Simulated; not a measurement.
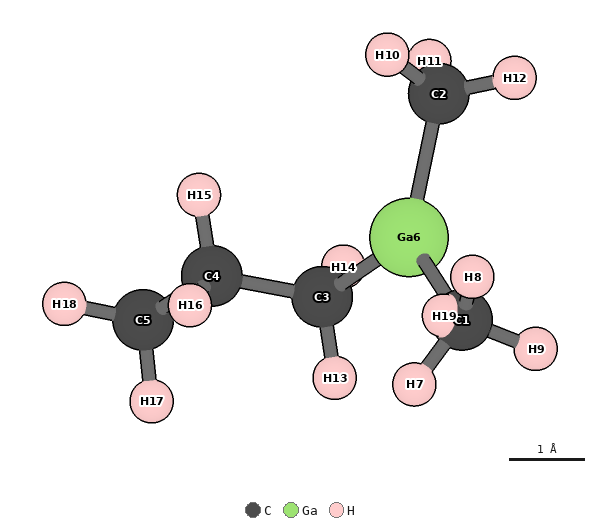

Fig. 1: The input geometry (ball-and-stick view, seen at a tilt; atoms are numbered from 1 in the order of the input). Sticks mark near contacts. Bond lengths as drawn: C–C 1.52 to 1.53 Å, C–Ga 1.98 Å and C–H 0.30 to 1.11 Å.

**Single-point calculation, with input and output: C₅H₁₃Ga**

- system: C₅H₁₃Ga
- method: RKS B97/6-31G

Some settings of this run were made unusual or wrong on purpose. The geometry comes from this level: PBE0-D4/def2-SVP.

**The input**
```yaml
crystal:
  periodic: [false, false, false]
  atoms:
    - {symbol: C, position_ang: [2.640070, 0.980131, -0.517253]}
    - {symbol: C, position_ang: [-0.334494, 2.653346, -0.527897]}
    - {symbol: C, position_ang: [-0.317859, -0.774646, -0.530107]}
    - {symbol: C, position_ang: [-0.838040, -1.133314, 0.866300]}
    - {symbol: C, position_ang: [-1.606617, -2.448218, 0.913295]}
    - {symbol: Ga, position_ang: [0.665020, 0.949040, -0.549071]}
    - {symbol: H, position_ang: [3.063012, 0.080232, -0.044971]}
    - {symbol: H, position_ang: [3.033182, 1.871370, -0.004236]}
    - {symbol: H, position_ang: [3.016871, 1.010812, -1.554482]}
    - {symbol: H, position_ang: [-0.393228, 3.022484, 0.511043]}
    - {symbol: H, position_ang: [-1.364748, 2.547578, -0.899460]}
    - {symbol: H, position_ang: [0.177280, 3.432800, -1.113718]}
    - {symbol: H, position_ang: [0.336417, -1.583099, -0.900598]}
    - {symbol: H, position_ang: [-1.169079, -0.713156, -1.231957]}
    - {symbol: H, position_ang: [-1.489773, -0.324325, 1.244211]}
    - {symbol: H, position_ang: [0.004394, -1.188760, 1.580404]}
    - {symbol: H, position_ang: [-0.973761, -3.287223, 0.580945]}
    - {symbol: H, position_ang: [-1.964057, -2.679379, 1.929823]}
    - {symbol: H, position_ang: [2.640070, 0.980131, -0.217253]}
basis:
  gaussian: {orbitals: 6-31G}
hamiltonian: {xc: {name: B97}}
accuracy: high
scf: {lower_state_search: light}
```

Run on 4 threads of Arm Neoverse V2, 23 GiB of memory available, shared host.

Launched with:
```bash
dft run in.yaml --threads 4 --pin off --events-out ev --progress --plain --max-ram 4787MiB
```

**The program's output**
```
Functional definition: B97
  name "B97"
  cite "Becke, J. Chem. Phys. 107, 8554 (1997) doi:10.1063/1.475007"
  parameter cx = 0.1943
  parameter cx0 = 0.8094
  parameter cx1 = 0.5073
  parameter cx2 = 0.7481
  parameter css0 = 0.1737
  parameter css1 = 2.3487
  parameter css2 = -2.4868
  parameter cos0 = 0.9454
  parameter cos1 = 0.7471
  parameter cos2 = -4.5961
  exchange = spin_sum(e_x_unif_s*poly(b97_u_x, cx0, cx1, cx2)) + cx*exact_x
  correlation = spin_sum(e_c_pw_same_spin*poly(b97_u_same, css0, css1, css2))
      + integral(e_c_pw_opposite_spin*poly(b97_u_opposite, cos0, cos1, cos2))
2561 factors; integrals over basis functions are off by at most 1.0e-8 eV
mean field evaluation 1: about -57628.3684 eV, gradient 1.0e2 eV
mean field evaluation 2: about -57524.1572 eV, gradient 1.7e2 eV
mean field evaluation 4: about -57655.8237 eV, gradient 1.3e1 eV
mean field evaluation 8: about -57655.8233 eV, gradient 1.3e1 eV
mean field evaluation 16: about -57657.5903 eV, gradient 1.6e-5 eV
mean field -57657.59034196 eV, -2118.8773633487 hartree, gradient 2.0e-8 eV, S^2 0.000000; 0 other end points of the search recorded, 0 dependent functions left out
reference -57657.59034551 eV, -2118.8773634791 hartree; 37, 37 occupied and 63, 63 virtual orbitals, 2561 factors
Total energy: -57657.59034551 eV, -2118.8773634791 hartree
```

**What the run reported**

| quantity | value |
| --- | --- |
| outcome | converged |
| total energy | −57657.5903 eV |
| SCF solution under orbital rotations | stable |
| wall time | 21 s (CPU time 81 s) |
| peak memory | 0.87 GiB |

**What went wrong**

This input holds a deliberate fault: two atoms are placed far too close. The program still converged, but the numbers can't be taken as results for the intended system.
